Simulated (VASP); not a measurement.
# Bands of Al₂Cu along high-symmetry lines

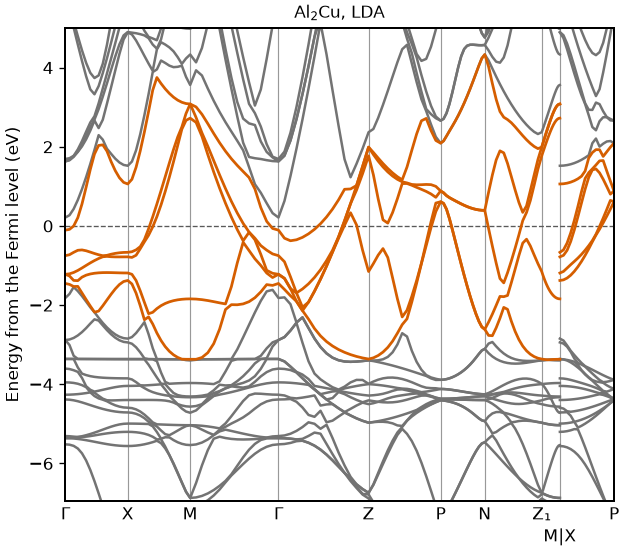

Khatyrkite (Al₂Cu) (space group I4/mcm, No. 140); a = 5.913 Å and c = 4.821 Å. These bands were taken from an LDA calculation by VASP (6 × 6 × 6 k-points). Zero is the Fermi level.

There is no gap: five bands pass through the Fermi level on the path. The lowest of them runs from −3.38 eV between Z₁ and M (about 33 % of the way from Z₁) to 0.61 eV at P. Another, higher up, runs from −2.61 eV at N to 0.65 eV between P and X (about 7 % of the way from P).

Cost of the run (VASP, SCF and bands, LDA, Al2Cu, 6 atoms, k-mesh 6×6×6, cutoff 400 eV): 42 s of wall time on 4 MPI ranks of Intel Xeon Platinum 8259CL at 2.50GHz (Skylake/Cascade Lake), shared host.
